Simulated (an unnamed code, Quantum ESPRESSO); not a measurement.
# Ti2NCl2 MXene, 1 layer: response to a perpendicular field, part 4 of 7

How does Ti2NCl2 MXene, 1 layer respond to a gate-like field without added charge?

Quantum ESPRESSO 7.5; plane-wave DFT, vdW-DF-cx, GBRV ultrasoft pseudopotentials made under PBE; geometry and cross-check by the unnamed code with PAW datasets.

So far. Step 6 (Ground state: field 0.1 V/Å): The dipole goes from 0.0000 to 0.0340 e Å, 0.3402 e Å per V/Å. Step 7 (Electrostatic potential): The slope in the vacuum is 0.100 eV/Å for an applied 0.10 V/Å, as it should be.

### Step 8. Self-consistent run: field 0.2 V/Å

f2.in reads:

```
&control
  prefix = 'f2'
  outdir = './out'
  pseudo_dir = './pseudo'
  calculation = 'scf'
  tprnfor = .true.
  tefield = .true.
  dipfield = .true.
/
&system
  ibrav = 0
  nat = 5
  ntyp = 3
  ecutwfc = 40
  ecutrho = 200
  input_dft = 'vdw-df-cx'
  occupations = 'smearing'
  smearing = 'fd'
  degauss = 0.004
  edir = 3
  emaxpos = 0.97
  eopreg = 0.04
  eamp = 0.00388938
/
&electrons
  conv_thr = 1e-09
  mixing_beta = 0.4
  electron_maxstep = 120
  mixing_mode = 'plain'
  startingpot = 'file'
/
ATOMIC_SPECIES
  Cl  35.4500  cl_pbe_v1.4.uspp.F.UPF
  Ti  47.8670  ti_pbe_v1.4.uspp.F.UPF
  N   14.0070  n_pbe_v1.2.uspp.F.UPF
CELL_PARAMETERS angstrom
  3.23399195550872 0.00000000000000 0.00000000000000
  -1.61699597775436 2.80071918910506 0.00000000000000
  0.00000000000000 0.00000000000000 22.85066623300000
ATOMIC_POSITIONS crystal
  Cl  0.333333333333 0.666666666667 0.381890484017
  Ti  0.666666666667 0.333333333333 0.455505861667
  N   0.000000000000 0.000000000000 0.500000001297
  Ti  0.333333333333 0.666666666667 0.544494138624
  Cl  0.666666666667 0.333333333333 0.618109514396
K_POINTS automatic
  12 12 1 0 0 0
```

Started as:

```console
cp -r out/f0.save out/f2.save
OMP_NUM_THREADS=1 mpirun -n 4 pw.x -nk 4 -in f2.in > f2.out
```

Log:

```text
[banner, memory and clock lines left out]
Program PWSCF v.7.5 starts
[...]
number of electrons       =        43.00
     number of Kohn-Sham states=           26
     kinetic-energy cutoff     =      40.0000  Ry
     charge density cutoff     =     200.0000  Ry
[...]
number of k points=    74  Fermi-Dirac smearing, width (Ry)=  0.0040
[...]
Dense  grid:    66753 G-vectors     FFT dimensions: (  27,  27, 200)
[...]
The initial density is read from file :
[...]
negative rho (up, down):  3.499E-02 0.000E+00
[...]
Starting wfcs are   32 randomized atomic wfcs
[...]
negative rho (up, down):  3.502E-02 0.000E+00
[...]
estimated scf accuracy    <       0.11662453 Ry
[...]
negative rho (up, down):  3.503E-02 0.000E+00
[...]
estimated scf accuracy    <       4.34436800 Ry
[...]
negative rho (up, down):  3.503E-02 0.000E+00
[...]
estimated scf accuracy    <       0.01089985 Ry
[...]
negative rho (up, down):  3.502E-02 0.000E+00
[...]
estimated scf accuracy    <       0.00066651 Ry
[...]
negative rho (up, down):  3.502E-02 0.000E+00
[...]
estimated scf accuracy    <       0.00002919 Ry
[...]
negative rho (up, down):  3.501E-02 0.000E+00
[...]
estimated scf accuracy    <       0.00000413 Ry
[...]
negative rho (up, down):  3.500E-02 0.000E+00
[...]
estimated scf accuracy    <       0.00000409 Ry
[...]
negative rho (up, down):  3.500E-02 0.000E+00
[...]
estimated scf accuracy    <       0.00000209 Ry
[...]
negative rho (up, down):  3.499E-02 0.000E+00
[...]
estimated scf accuracy    <       0.00000034 Ry
[...]
negative rho (up, down):  3.499E-02 0.000E+00
[...]
estimated scf accuracy    <       0.00000013 Ry
[...]
negative rho (up, down):  3.499E-02 0.000E+00
[...]
estimated scf accuracy    <          1.6E-09 Ry
[...]
negative rho (up, down):  3.499E-02 0.000E+00
[...]
estimated scf accuracy    <          8.1E-09 Ry
[...]
negative rho (up, down):  3.499E-02 0.000E+00
[...]
Computed dipole along edir(3) :
        Dipole                0.1286 Ry au,          0.3270 Debye
        Dipole field          0.0012 Ry au,
        E field amplitude [Ha a.u.]:  3.8894E-03
        Potential amp.        0.2265 Ry
        Total length         41.4542 bohr
[...]
the Fermi energy is     1.2573 ev
!    total energy              =    -325.70483885 Ry
     estimated scf accuracy    <          4.0E-10 Ry
     smearing contrib. (-TS)   =      -0.00147867 Ry
     internal energy E=F+TS    =    -325.70336018 Ry
[...]
one-electron contribution =   -2851.65844436 Ry
     hartree contribution      =    1428.05181525 Ry
     xc contribution           =     -60.43865461 Ry
     ewald contribution        =    1158.34277529 Ry
     electric field correction =      -0.00085174 Ry
     convergence has been achieved in  13 iterations
     negative rho (up, down):  3.499E-02 0.000E+00
[...]
Total force =     0.013375     Total SCF correction =     0.000086
[...]
```

This step gave:

| Item | Value |
| --- | --- |
| free energy | -4431.4401 eV |
| energy at zero smearing | -4431.4300 eV |
| Fermi energy | 1.257 eV |
| dipole along the normal | 0.06808 e·Å |

The dipole goes from 0.0000 to 0.0681 e Å, 0.3404 e Å per V/Å.

### Step 9. Potential by pp.x

f2.pot.in reads:

```
&inputpp
  prefix = 'f2'
  outdir = './out'
  filplot = 'f2.pot.dat'
  plot_num = 11
/
```

Started as:

```console
OMP_NUM_THREADS=1 mpirun -n 4 pp.x -in f2.pot.in > f2.pot.out
```

Read from the output:

```
slope of the potential above                                          : 0.2000 eV/Å
upper vacuum line continued to the top atoms, over the Fermi level    : 4.310 eV
slope of the potential below                                          : 0.2000 eV/Å
lower vacuum line continued to the bottom atoms, over the Fermi level : 4.590 eV
```

The slope in the vacuum is 0.200 eV/Å for an applied 0.20 V/Å, as it should be.

### Step 10. Bands along a path: field 0.2 V/Å

f2.bands.in reads:

```
&control
  prefix = 'f2.bands'
  outdir = './out'
  pseudo_dir = './pseudo'
  calculation = 'bands'
  tefield = .true.
  dipfield = .true.
/
&system
  ibrav = 0
  nat = 5
  ntyp = 3
  ecutwfc = 40
  ecutrho = 200
  input_dft = 'vdw-df-cx'
  occupations = 'smearing'
  smearing = 'fd'
  degauss = 0.004
  edir = 3
  emaxpos = 0.97
  eopreg = 0.04
  eamp = 0.00388938
  nbnd = 27
/
&electrons
  conv_thr = 1e-07
  mixing_beta = 0.4
  electron_maxstep = 120
  mixing_mode = 'local-TF'
/
ATOMIC_SPECIES
  Cl  35.4500  cl_pbe_v1.4.uspp.F.UPF
  Ti  47.8670  ti_pbe_v1.4.uspp.F.UPF
  N   14.0070  n_pbe_v1.2.uspp.F.UPF
CELL_PARAMETERS angstrom
  3.23399195550872 0.00000000000000 0.00000000000000
  -1.61699597775436 2.80071918910506 0.00000000000000
  0.00000000000000 0.00000000000000 22.85066623300000
ATOMIC_POSITIONS crystal
  Cl  0.333333333333 0.666666666667 0.381890484017
  Ti  0.666666666667 0.333333333333 0.455505861667
  N   0.000000000000 0.000000000000 0.500000001297
  Ti  0.333333333333 0.666666666667 0.544494138624
  Cl  0.666666666667 0.333333333333 0.618109514396
K_POINTS crystal_b
4
  0.0000000000 0.0000000000 0.0000000000 14
  0.5000000000 0.0000000000 0.0000000000 14
  0.3333333333 0.3333333333 0.0000000000 14
  0.0000000000 0.0000000000 0.0000000000 1
```

Started as:

```console
cp -r out/f2.save out/f2.bands.save
cp out/f2.xml out/f2.bands.xml
OMP_NUM_THREADS=1 mpirun -n 4 pw.x -nk 4 -in f2.bands.in > f2.bands.out
```

Log:

```text
[banner, memory and clock lines left out]
Program PWSCF v.7.5 starts
[citation notice left out]

[...]
bravais-lattice index     =            0
     lattice parameter (alat)  =       6.1114  a.u.
     unit-cell volume          =    1396.7027 (a.u.)^3
     number of atoms/cell      =            5
     number of atomic types    =            3
     number of electrons       =        43.00
     number of Kohn-Sham states=           27
     kinetic-energy cutoff     =      40.0000  Ry
     charge density cutoff     =     200.0000  Ry
     Exchange-correlation= VDW-DF-CX
                           (   1   4  27   0   1   0   0)

[...]
PseudoPot. # 1 for Cl read from file:
     ./pseudo/cl_pbe_v1.4.uspp.F.UPF
     Pseudo is Ultrasoft + core correction, Zval =  7.0
     Generated by new atomic code, or converted to UPF format
     Using radial grid of  909 points,  6 beta functions with:
                l(1) =   0
                l(2) =   0
                l(3) =   1
                l(4) =   1
                l(5) =   2
                l(6) =   2
     Q(r) pseudized with  8 coefficients,  rinner =    1.300   1.300   1.300
                                                       1.300   1.300

     PseudoPot. # 2 for Ti read from file:
     ./pseudo/ti_pbe_v1.4.uspp.F.UPF
     Pseudo is Ultrasoft + core correction, Zval = 12.0
     Generated by new atomic code, or converted to UPF format
     Using radial grid of  851 points,  6 beta functions with:
                l(1) =   0
                l(2) =   0
                l(3) =   1
                l(4) =   1
                l(5) =   2
                l(6) =   2
     Q(r) pseudized with  6 coefficients,  rinner =    1.000   1.000   1.000
                                                       1.000   1.000

     PseudoPot. # 3 for N  read from file:
     ./pseudo/n_pbe_v1.2.uspp.F.UPF
     Pseudo is Ultrasoft + core correction, Zval =  5.0
     Generated by new atomic code, or converted to UPF format
     Using radial grid of  729 points,  4 beta functions with:
                l(1) =   0
                l(2) =   0
                l(3) =   1
                l(4) =   1
     Q(r) pseudized with  8 coefficients,  rinner =    0.900   0.900   0.900

     atomic species   valence    mass     pseudopotential
     Cl                7.00    35.45000     Cl( 1.00)
     Ti               12.00    47.86700     Ti( 1.00)
     N                 5.00    14.00700     N ( 1.00)

     No symmetry found

[...]
number of k points=    43  Fermi-Dirac smearing, width (Ry)=  0.0040
[...]
Dense  grid:    66753 G-vectors     FFT dimensions: (  27,  27, 200)

     Smooth grid:    47849 G-vectors     FFT dimensions: (  25,  25, 180)

     Check: negative core charge=   -0.000002

     The potential is recalculated from file :
     ./out/f2.bands.save/charge-density

     negative rho (up, down):  3.499E-02 0.000E+00

     %%%%%%%%%%%%%%%%%%%%%%%%%%%%%%%%%%%%%%%%%%%%%%%%%%%%%%%%%%%%%%%%%%%%%%%%
     %                                                                      %
     % You are using vdW-DF, which was implemented by the Thonhauser group. %
     % possible and the two reviews that describe the various versions:     %
     %                                                                      %
     %                                                                      %
     % If you are calculating stress with vdW-DF, please also cite:         %
     %                                                                      %
     %                                                                      %
     %%%%%%%%%%%%%%%%%%%%%%%%%%%%%%%%%%%%%%%%%%%%%%%%%%%%%%%%%%%%%%%%%%%%%%%%

     %%%%%%%%%%%%%%%%%%%%%%%%%%%%%%%%%%%%%%%%%%%%%%%%%%%%%%%%%%%%%%%%%%%%%%%%
     %                                                                      %
     %  vdW-DF NEWS:                                                        %
     %                                                                      %
     %  * vdW-DF3 is now available. DOI: 10.1021/acs.jctc.0c00471           %
     %    use with input_dft = 'vdW-DF3-opt1' or 'vdW-DF3-opt2'             %
     %                                                                      %
     %  * Unscreened and range-separated hybrid vdW-DF-cx functionals       %
     %    DOI: 10.1063/1.4986522 and 10.1088/1361-648X/ac2ad2               %
     %    use with input_dft = 'vdW-DF-cx0'    and 'vdW-DF-ahcx'            %
     %  * Unscreened and range-separated hybrid vdW-DF2-b86r functionals    %
     %    DOI: 10.1063/1.4986522 and DOI: 10.1103/PhysRevX.12.041003        %
     %    use with input_dft = 'vdW-DF2-br0' and 'vdW-DF2-ahbr'             %
     %                                                                      %
     %%%%%%%%%%%%%%%%%%%%%%%%%%%%%%%%%%%%%%%%%%%%%%%%%%%%%%%%%%%%%%%%%%%%%%%%

     Adding external electric field

     Computed dipole along edir(3) :
        Dipole                0.1286 Ry au,          0.3270 Debye
        Dipole field          0.0012 Ry au,

        E field amplitude [Ha a.u.]:  3.8894E-03
        Potential amp.        0.2265 Ry
        Total length         41.4542 bohr

     Starting wfcs are   32 randomized atomic wfcs

     Band Structure Calculation
     Davidson diagonalization with overlap
     c_bands:  1 eigenvalues not converged

     ethr =  2.33E-10,  avg # of iterations = 49.4

     End of band structure calculation

          k = 0.0000 0.0000 0.0000 (  5967 PWs)   bands (ev):

   -56.3538 -56.2334 -32.9449 -32.5416 -32.5416 -32.4759 -32.4303 -32.4303
   -16.3243 -16.1257 -14.3251  -6.0755  -4.4955  -4.2735  -4.2735  -2.8837
    -2.2143  -2.2143  -1.6626  -1.6626   0.5030   0.5030   1.7119   2.4375
     2.6291   2.6291   2.7900

          k = 0.0357 0.0206 0.0000 (  5961 PWs)   bands (ev):

   -56.3531 -56.2334 -32.9439 -32.5498 -32.5432 -32.4716 -32.4325 -32.4301
   -16.3120 -16.1160 -14.3217  -6.0556  -4.6028  -4.2665  -4.1631  -2.9043
    -2.2564  -2.2249  -1.7463  -1.6897   0.4914   0.5290   1.7111   2.4030
     2.6321   2.6948   2.7872

[...]
```

Band numbers count within the set of bands kept for display. Electronic bands along the path, in eV, zero at the Fermi level; # counts the bands kept:

```
point     #8     #9    #10    #11   #12   #13   #14   #15
    Γ  -2.92  -2.92  -0.75  -0.75  0.45  1.18  1.37  1.37
    M  -4.24  -3.95  -2.10   0.99  1.17  1.68  1.74  1.78
    K  -5.12  -4.42  -0.07  -0.06  0.00  1.78  1.78  1.88
    Γ  -2.92  -2.92  -0.75  -0.75  0.45  1.18  1.37  1.37
```

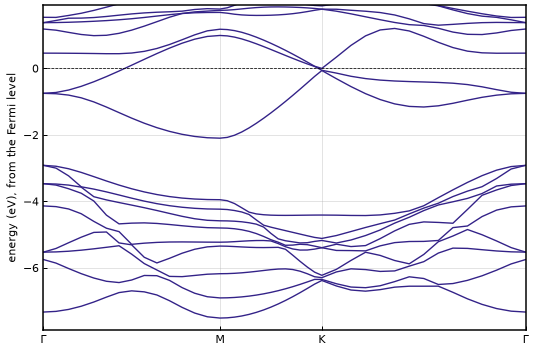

Electronic bands along the path.

Upper empty bands that drop with the field can be states of the vacuum, held by the sawtooth; they depend on the cell's width.

### Step 11. Self-consistent run: field 0.4 V/Å

f3.in is the input of step 8 with these lines changed:

```diff
@@ -1,3 +1,3 @@
 &control
-  prefix = 'f2'
+  prefix = 'f3'
   outdir = './out'
@@ -22,3 +22,3 @@
   eopreg = 0.04
-  eamp = 0.00388938
+  eamp = 0.00777876
 /
```

Started as:

```console
cp -r out/f0.save out/f3.save
OMP_NUM_THREADS=1 mpirun -n 4 pw.x -nk 4 -in f3.in > f3.out
```

Log:

```text
[banner, memory and clock lines left out]
Program PWSCF v.7.5 starts
[...]
number of electrons       =        43.00
     number of Kohn-Sham states=           26
     kinetic-energy cutoff     =      40.0000  Ry
     charge density cutoff     =     200.0000  Ry
[...]
number of k points=    74  Fermi-Dirac smearing, width (Ry)=  0.0040
[...]
Dense  grid:    66753 G-vectors     FFT dimensions: (  27,  27, 200)
[...]
The initial density is read from file :
[...]
negative rho (up, down):  3.499E-02 0.000E+00
[...]
Starting wfcs are   32 randomized atomic wfcs
[...]
negative rho (up, down):  3.327E-02 0.000E+00
[...]
estimated scf accuracy    <       0.87534684 Ry
[...]
negative rho (up, down):  3.213E-02 0.000E+00
[...]
estimated scf accuracy    <     134.47600208 Ry
[...]
negative rho (up, down):  3.235E-02 0.000E+00
[...]
estimated scf accuracy    <       0.07756050 Ry
[...]
negative rho (up, down):  3.244E-02 0.000E+00
[...]
estimated scf accuracy    <       0.03074134 Ry
[...]
negative rho (up, down):  3.247E-02 0.000E+00
[...]
estimated scf accuracy    <       0.03718548 Ry
[...]
negative rho (up, down):  3.254E-02 0.000E+00
[...]
estimated scf accuracy    <       0.02213074 Ry
[...]
negative rho (up, down):  3.266E-02 0.000E+00
[...]
estimated scf accuracy    <       0.01298459 Ry
[...]
negative rho (up, down):  3.268E-02 0.000E+00
[...]
estimated scf accuracy    <       0.00554155 Ry
[...]
negative rho (up, down):  3.267E-02 0.000E+00
[...]
estimated scf accuracy    <       0.00473210 Ry
[...]
negative rho (up, down):  3.497E-02 0.000E+00
[...]
estimated scf accuracy    <       0.00466038 Ry
[...]
negative rho (up, down):  3.478E-02 0.000E+00
[...]
estimated scf accuracy    <       0.00051443 Ry
[...]
negative rho (up, down):  3.490E-02 0.000E+00
[...]
estimated scf accuracy    <       0.00001400 Ry
[...]
negative rho (up, down):  3.485E-02 0.000E+00
[...]
estimated scf accuracy    <       0.00001113 Ry
[...]
negative rho (up, down):  3.496E-02 0.000E+00
[...]
estimated scf accuracy    <       0.00000450 Ry
[...]
negative rho (up, down):  3.497E-02 0.000E+00
[...]
estimated scf accuracy    <       0.00000296 Ry
[...]
negative rho (up, down):  3.498E-02 0.000E+00
[...]
estimated scf accuracy    <       0.00000046 Ry
[...]
negative rho (up, down):  3.498E-02 0.000E+00
[...]
estimated scf accuracy    <       0.00000011 Ry
[...]
negative rho (up, down):  3.498E-02 0.000E+00
[...]
estimated scf accuracy    <       0.00000007 Ry
[...]
negative rho (up, down):  3.498E-02 0.000E+00
[...]
estimated scf accuracy    <          2.7E-09 Ry
[...]
negative rho (up, down):  3.498E-02 0.000E+00
[...]
estimated scf accuracy    <          1.3E-09 Ry
[...]
negative rho (up, down):  3.498E-02 0.000E+00
[...]
Computed dipole along edir(3) :
        Dipole                0.2573 Ry au,          0.6540 Debye
        Dipole field          0.0023 Ry au,
        E field amplitude [Ha a.u.]:  7.7788E-03
        Potential amp.        0.4530 Ry
        Total length         41.4542 bohr
[...]
the Fermi energy is     1.2856 ev
!    total energy              =    -325.70634013 Ry
     estimated scf accuracy    <          9.7E-10 Ry
     smearing contrib. (-TS)   =      -0.00147865 Ry
     internal energy E=F+TS    =    -325.70486148 Ry
[...]
one-electron contribution =   -2851.64667471 Ry
     hartree contribution      =    1428.04085328 Ry
     xc contribution           =     -60.43840798 Ry
     ewald contribution        =    1158.34277529 Ry
     electric field correction =      -0.00340736 Ry
     convergence has been achieved in  21 iterations
     negative rho (up, down):  3.498E-02 0.000E+00
[...]
Total force =     0.014062     Total SCF correction =     0.000049
[...]
```

Numbers from this step:

| Quantity | Value |
| --- | --- |
| free energy | -4431.4605 eV |
| energy at zero smearing | -4431.4505 eV |
| Fermi energy | 1.286 eV |
| dipole along the normal | 0.1362 e·Å |

The dipole goes from 0.0000 to 0.1362 e Å, 0.3404 e Å per V/Å.

### Step 12. Electrostatic potential

f3.pot.in reads:

```
&inputpp
  prefix = 'f3'
  outdir = './out'
  filplot = 'f3.pot.dat'
  plot_num = 11
/
```

Started as:

```console
OMP_NUM_THREADS=1 mpirun -n 4 pp.x -in f3.pot.in > f3.pot.out
```

Numbers from this step:

```
slope of the potential above                                          : 0.4000 eV/Å
upper vacuum line continued to the top atoms, over the Fermi level    : 4.176 eV
slope of the potential below                                          : 0.3999 eV/Å
lower vacuum line continued to the bottom atoms, over the Fermi level : 4.736 eV
```

The slope in the vacuum is 0.400 eV/Å for an applied 0.40 V/Å, as it should be.

Each curve counts from the Fermi level of its own run.

The potential energy (potential at 0 V/Å) oscillates, so the rows of the table below give means over windows of 1.6 Å about each position, cut where the curve ends. Its maxima inside the range that stand out by 2 % of the span (Å: eV): 9.5: -3.95, 11.1: -10.3, 11.8: -10.3, 13.4: -3.95. Its minima: 8.8: -15.8, 10.4: -16.7, 11.4: -12.1, 12.5: -16.7, 14.2: -15.8.

The runs together. The potential energy by z; means over each step:

```
z (Å)  potential at 0 V/Å (eV)  potential at 0.1 V/Å (eV)  potential at 0.2 V/Å (eV)  potential at 0.4 V/Å (eV)
 0.80                     4.45                       3.75                       3.06                       1.68
 2.40                     4.45                       3.89                       3.33                       2.21
 4.00                     4.45                       4.05                       3.65                       2.85
 5.60                     4.44                       4.20                       3.96                       3.48
 7.20                     3.67                       3.57                       3.48                       3.30
 8.80                    -8.75                      -8.78                      -8.80                      -8.85
10.40                    -12.0                      -12.0                      -12.0                      -12.0
12.00                    -13.1                      -13.1                      -13.1                      -13.0
13.60                    -9.58                      -9.56                      -9.54                      -9.50
15.20                     1.07                       1.13                       1.19                       1.32
16.80                     4.43                       4.63                       4.83                       5.23
18.40                     4.45                       4.81                       5.17                       5.89
20.00                     4.45                       4.97                       5.49                       6.53
21.60                     4.45                       5.10                       5.74                       7.04
```

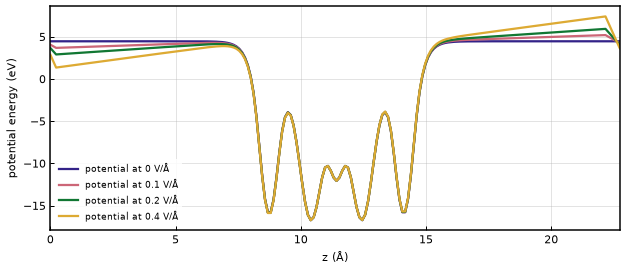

Potential energy, plotted against z.

[end of part 4 of 7]

[Logs are printed without paths, hosts, clocks, repeated set-up lines and the standing remarks that a program may print on its own settings, such as how far it seeks lower states.]

[Hosts, paths, dates, database ids (printed as entryN), source tags and the programs' standing remarks are cut or masked in the printed files.]

[Maps of the electrostatic potential energy from the unnamed code leave out the sawtooth potential of an applied field or a dipole correction, so their vacuum need not be flat; planar profiles and work functions include it.]
